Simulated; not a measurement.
# Surface and inner atoms of Al: density of states

A free-standing slab of Al with (100) faces, 6 atomic layers thick. A PBEsol calculation by the program (a plane-wave cutoff of 420 eV and 18 × 18 × 1 k-points). Curves are smoothed (Gaussian, σ = 0.15 eV).

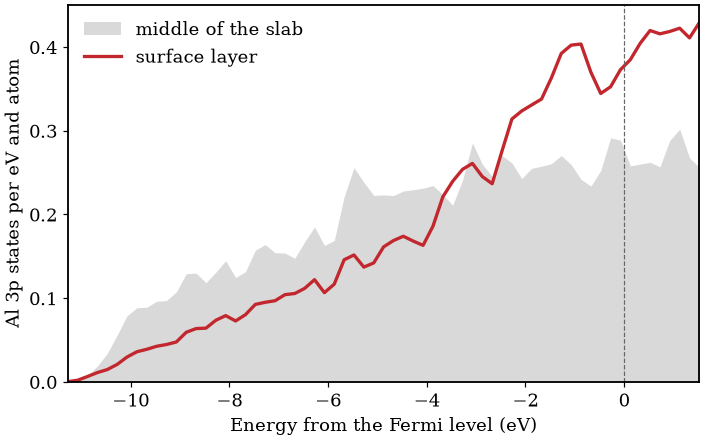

In the range drawn the filled Al 3p states of a surface atom lie at −3.32 eV on average, those of an atom in the middle of the slab at −4.29 eV. At the Fermi level the surface atom has 0.38 Al 3p states per eV, the inner one 0.28.

So thin a slab has no true bulk in its middle.

The run (SCF, states at listed k-points and DOS, PBEsol, Al, 6 atoms, k-mesh 18×18×1, cutoff 420 eV) took 2.8 s on 8 threads of Arm Neoverse V2, shared host.
